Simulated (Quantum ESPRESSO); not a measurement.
# Atoms in ScCl₃

ScCl₃, trigonal, space group R3̄ (No. 148); a = 6.357 Å and c = 18.718 Å. The picture shows the structure after relaxing cell and atoms with PBEsol in Quantum ESPRESSO.

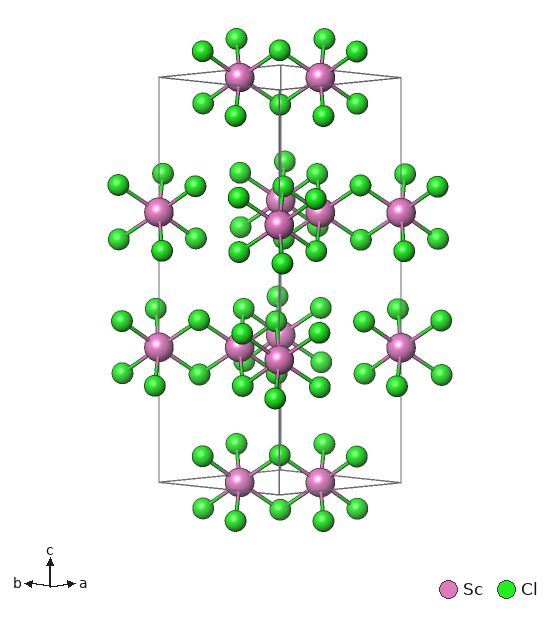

Thin lines mark the conventional cell. Atoms beyond the cell are drawn where they complete the neighbours of those inside.

Each Sc has six Cl neighbours, 2.47–2.48 Å away, at the corners of an octahedron. The ScCl₆ octahedra share edges with one another. Each Cl is bound to two Sc. The bonds drawn link the atoms into layers; none run from one layer to the next.

With 6 formula units in a cell of 655.0 Å³ the density is 2.30 g/cm³.

Measured cost: 10 min on 4 MPI ranks of Arm Neoverse V1, shared host (Quantum ESPRESSO's pw.x, cell relaxation, PBEsol, ScCl3, 8 atoms, k-mesh 3×3×3, cutoff 612.3 eV).

[This study's Quantum ESPRESSO runs used version 7.5.]
